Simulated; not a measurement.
# Magnetic state of GdSi2Rh2 from several starts, part 2 of 2

Aim: find out whether GdSi2Rh2 carries moments, and which collinear order costs least.

Plane-wave spin-polarised DFT; first run at PBEsol with U = 6 eV on Gd f; each input names its own settings.

So far, largest site moment (μB): step 2 (run 1 (ferro +)) 7.09; step 3 (run 2 (antiferro q=(1/2,1/2,1/2) +−)) 7.11.

In doubt: couplings from runs with rigid moments are approximate, which bears on exchange couplings and what follows from them.

### 4. Order 3, typed as antiferro q=(0,0,1/2) +−

Level of this step: PBEsol with U = 6 eV on Gd f; plane-wave spin-polarised DFT, collinear, default PAW files, self-consistent single point.

A self-consistent run from these starting moments shows which magnetic state they lead to.

This order needs a doubled cell of 10 atoms.

This run holds the same structure in another cell (a 11.538 → 5.769 Å, b 10.013 → 5.769 Å, c 4.054 → 11.538 Å, α 90.0 → 138.9°, β 69.4 → 138.9°, γ 29.8 → 59.6°).

The input, input.yaml:

```yaml
crystal:
  lattice:
    - [-2.02712119, 2.02712119, 5.00636848]
    - [2.02712119, -2.02712119, 5.00636848]
    - [4.05424238, 4.05424238, -10.01273696]
  atoms:
    - { symbol: Gd, position: [0.0, 0.0, 0.0], spin: 7.0 }
    - { symbol: Gd, position: [0.0, 0.0, 0.5], spin: -7.0 }
    - { symbol: Si, position: [0.62313372, 0.62313372, 0.0] }
    - { symbol: Si, position: [0.62313372, 0.62313372, 0.5] }
    - { symbol: Si, position: [0.37686628, 0.37686628, 0.0] }
    - { symbol: Si, position: [0.37686628, 0.37686628, 0.5] }
    - { symbol: Rh, position: [0.75, 0.25, 0.25] }
    - { symbol: Rh, position: [0.75, 0.25, 0.75] }
    - { symbol: Rh, position: [0.25, 0.75, 0.25] }
    - { symbol: Rh, position: [0.25, 0.75, 0.75] }
magnetization:
  spin_polarized: true
kpoints:
  mp_grid: { grid: [12, 12, 6] }
hamiltonian:
  xc: pbesol
  hubbard: { sites: [{ species: Gd, l: f, u_eff: 6.0 }] }
scf:
  occupations: { method: fermi_dirac, width: 0.1 }
  lower_state_search: "off"
checkpoint:
  write: ground.run
  compress: false
  write_wavefunctions: false
  write_every: 100000
```

Command:

```
$ dft run input.yaml --threads 4 --pin off --max-ram 8192MiB --backend cpu --events-out ev --progress --plain --runs-dir out
```

Numbers of over 12 decimals in the logs are rounded to 6 here.

Output:

```text
[...]
Crystal: 10 atoms, lattice volume = 164.578 Å³
Basis set: ecut = 420 eV, 3243 PW (Γ), FFT grids on a1+a2+a3, a2, −a1+a2
Bands: 81, of which v1, the nominal top of the filled ones, is band 60 counted from 1 (59 counted from 0)
Symmetry: 8 space group operations
[...]
k-points: 154 of 864
[...]
Starting moments: Σ|m| = 14 μB on 2 of 10 sites
[...]
Free energy (F): -46308.257464 eV
[...]
Internal energy: -46308.116746 eV  (E = F + TS)
E sigma→0 (E₀):  -46308.187105 eV
Entropy (-TS):   -0.140718 eV (-14.072 meV/atom)
Fermi energy:    16.004339 eV
[...]
Occupation matrices written to <dir>
[key lines of the parts left out:]
SCF converged after 14 iterations
Magnetization: 0.0000 μB (60.0000 up, 60.0000 down)
```

The job ended after 45 s (4 threads of Arm Neoverse V2, shared host; peak memory 3 GiB; 3 min of CPU time).

Site moment by atom:

| atom | site moment (μB) |
| --- | --- |
| Gd1 | 7.10 |
| Gd2 | -7.10 |
| Si3 | 0.00 |
| Si4 | 0.00 |
| Si5 | 0.00 |
| Si6 | 0.00 |
| Rh7 | 0.00 |
| Rh8 | 0.00 |
| Rh9 | 0.00 |
| Rh10 | 0.00 |

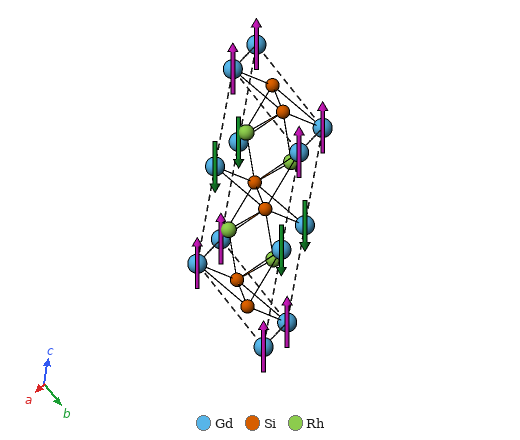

Site moment as arrows, the longest 7.10 μB. Up and down stand for the sign. Arrows give size and sign along the axis of quantisation, drawn up and down the page. The two directions have two colours. Bonds to atoms that aren't drawn are left out. Some periodic images of atoms are drawn too.

The run ends antiferromagnetic, with moments up to 7.10 μB, 1.09 meV an atom below the first run in free energy.

### 5. Run 4 (antiferro q=(0,1/2,0) +−)

The cell is doubled to 10 atoms to hold this order.

This run holds the same structure in another cell (b 5.769 → 11.538 Å, c 11.538 → 5.769 Å).

input.yaml, the sections that differ from step 4:

```yaml
crystal:
  lattice:
    - [-2.02712119, 2.02712119, 5.00636848]
    - [4.05424238, -4.05424238, 10.01273696]
    - [2.02712119, 2.02712119, -5.00636848]
  atoms:
    - { symbol: Gd, position: [0.0, 0.0, 0.0], spin: 7.0 }
    - { symbol: Gd, position: [0.0, 0.5, 0.0], spin: -7.0 }
    - { symbol: Si, position: [0.62313372, 0.31156686, 0.0] }
    - { symbol: Si, position: [0.62313372, 0.81156686, 0.0] }
    - { symbol: Si, position: [0.37686628, 0.18843314, 0.0] }
    - { symbol: Si, position: [0.37686628, 0.68843314, 0.0] }
    - { symbol: Rh, position: [0.75, 0.125, 0.5] }
    - { symbol: Rh, position: [0.75, 0.625, 0.5] }
    - { symbol: Rh, position: [0.25, 0.375, 0.5] }
    - { symbol: Rh, position: [0.25, 0.875, 0.5] }
kpoints:
  mp_grid: { grid: [12, 6, 12] }
# magnetization, hamiltonian, scf, checkpoint: as in step 4
```

Output:

```text
[...]
Crystal: 10 atoms, lattice volume = 164.578 Å³
Basis set: ecut = 420 eV, 3227 PW (Γ), FFT grids on a1+a3, a2+2a3, a3
Bands: 81, of which v1, the nominal top of the filled ones, is band 60 counted from 1 (59 counted from 0)
Symmetry: 4 space group operations
[...]
k-points: 242 of 864
[...]
Starting moments: Σ|m| = 14 μB on 2 of 10 sites
[...]
Free energy (F): -46308.246191 eV
[...]
Internal energy: -46308.096810 eV  (E = F + TS)
E sigma→0 (E₀):  -46308.171501 eV
Entropy (-TS):   -0.149381 eV (-14.938 meV/atom)
Fermi energy:    15.998007 eV
[...]
Occupation matrices written to <dir>
[key lines of the parts left out:]
SCF converged after 14 iterations
Magnetization: 0.0000 μB (60.0000 up, 60.0000 down)
```

The job ended after 71 s (4 threads; peak memory 4.4 GiB; 4.7 min of CPU time).

The run ends antiferromagnetic, with moments up to 7.08 μB.

### 6. The states side by side

Lowest of the starts tried; no proof of the ground state. Ranking, by row:

| typed order | final state | order kept | energy over the lowest (meV an atom) | energy (meV a magnetic atom) | largest moment (μB) | net moment (μB a cell) | atoms |
| --- | --- | --- | --- | --- | --- | --- | --- |
| antiferro q=(1/2,1/2,1/2) +- | antiferromagnetic | yes | 0 | 0 | 7.108 | 0 | 10 |
| antiferro q=(0,0,1/2) +- | antiferromagnetic | yes | 0.791 | 3.957 | 7.1 | 0 | 10 |
| ferro + | ferromagnetic | yes | 1.879 | 9.397 | 7.086 | 7.213 | 5 |
| antiferro q=(0,1/2,0) +- | antiferromagnetic | yes | 1.919 | 9.594 | 7.081 | 0 | 10 |

### 7. Against a Heisenberg model

Couplings from a run on the lowest state (rigid moments), the nearest shells, then any above a tenth of the largest J:

| pair | distance (Å) | mean J (meV) | range within the shell (meV) |
| --- | --- | --- | --- |
| Gd–Gd | 4.05 | -0.139 | 0 |
| Gd–Gd | 5.73 | 0.426 | 0 |
| Gd–Gd | 5.77 | -0.409 | 0 |
| Gd–Gd | 8.11 | 0.111 | 0 |
| Gd–Gd | 8.13 | -0.0281 | 0 |
| Gd–Gd | 9.07 | 0.0178 | 0 |
| Gd–Gd | 9.95 | 0.0052 | 0 |
| Gd–Gd | 10.01 | 0.00851 | 0 |

With E = −Σ J e·e over ordered pairs, summed pair by pair out to 11.48 Å, the orders cost (meV a magnetic atom):

| typed order | self-consistent | from the couplings |
| --- | --- | --- |
| antiferro q=(1/2,1/2,1/2) +- | 0.0 | 0.0 |
| antiferro q=(0,0,1/2) +- | 4.0 | 2.7 |
| ferro + | 9.4 | 7.1 |
| antiferro q=(0,1/2,0) +- | 9.6 | 6.5 |

### 8. What came out

```json
{"lowest state found": "antiferromagnetic (typed antiferro q=(1/2,1/2,1/2) +−)", "largest site moment in that state": "7.11 μB", "net moment a cell in that state": "0 μB", "next state": "antiferromagnetic, 3.96 meV a magnetic atom higher"}
```

Of the runs that finished, the antiferromagnetic state from the start «antiferro q=(1/2,1/2,1/2) +−» lies lowest, with moments up to 7.11 μB, 4.0 meV a magnetic atom below the next, another antiferromagnetic state. The moments on Gd change by no more than 1 % between the orders, so they keep their size. The couplings rank the orders otherwise than the self-consistent runs; why was not tested. These are free energies at a smearing of 0.1 eV; extrapolated to zero width the step to the next state is 4.88 meV a magnetic atom.

What this leaves open: Only free energies at a smearing of 0.1 eV are compared; with states at the Fermi level the differences shift at zero width. Only 4 distinct end states were reached, which is no proof of the ground state: further patterns and wavevectors are not in the ranking. The cell is a computed entry of a database, at its computed volume; whether it is the phase that this substance takes at low temperature was not checked, so the results belong to this structure alone. The program's own search for lower states was off in the run that this rests on. The 4f shell is half filled, so it carries no orbital moment to first order.

[Logs and program files are shortened in this print: banners, set-up blocks, solver, clock and traceback lines can be left out without a mark of their own.]

[Logs are printed without paths, hosts, clocks, repeated set-up lines and the standing remarks that a program may print on its own settings, such as how far it seeks lower states.]

[Hosts, paths, dates, database ids (printed as entryN), source tags and the programs' standing remarks are cut or masked in the printed files.]

[Where a cell is said to come from a database of computed structures, the database is the Materials Project.]
